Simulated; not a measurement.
# Band structure of KSnSb by LDA and HSE06

KSnSb in the hexagonal space group P6₃mc; a = 4.350 Å and c = 13.141 Å. The same cell and path were run with LDA and HSE06. Each set has its zero at its own valence-band top.

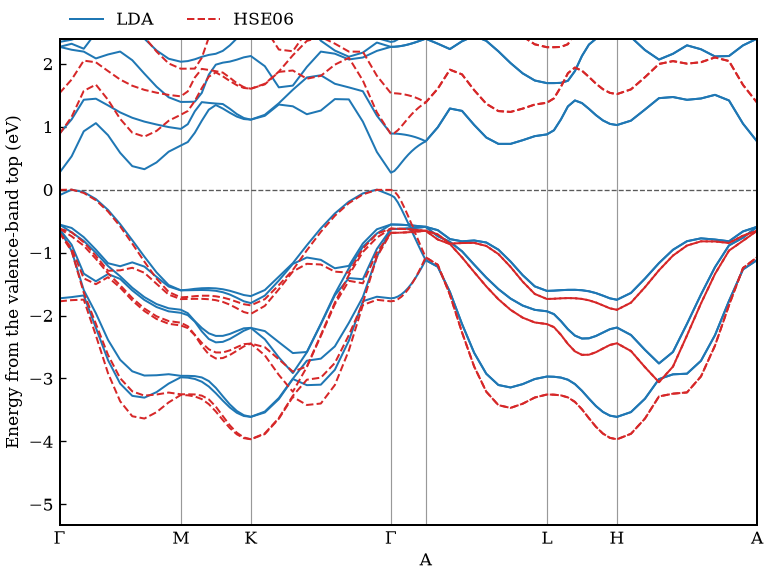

| functional | gap on the path (eV) | smallest vertical gap (eV) | valence top | conduction bottom |
| --- | --- | --- | --- | --- |
| LDA | 0.27 | 0.36 | between Γ and K (about 10 % of the way from Γ) | Γ |
| HSE06 | 0.84 | 0.89 | between Γ and M (about 10 % of the way from Γ) | between M and Γ (about 30 % of the way from M) |

HSE06 gives the widest gap on this path, 0.84 eV, and LDA the narrowest, 0.27 eV: 0.57 eV apart. The place of a band edge changes with the functional, as the table shows. Spin–orbit coupling is left out; with Sb and Sn in the crystal it would split and shift some of these bands, gaps included.

Values given without a source come from calculations.

Measured cost of the runs behind these results (SCF and bands, KSnSb, 6 atoms, k-mesh 6×6×2, cutoff 420 eV), all on 1 × NVIDIA H100 80GB HBM3 (shared by up to 6 runs) with 2 threads of AMD EPYC 7R13 (Zen 3), shared host:

| level | wall time |
| --- | --- |
| LDA | 29 s |
| HSE06 | 5.5 min |
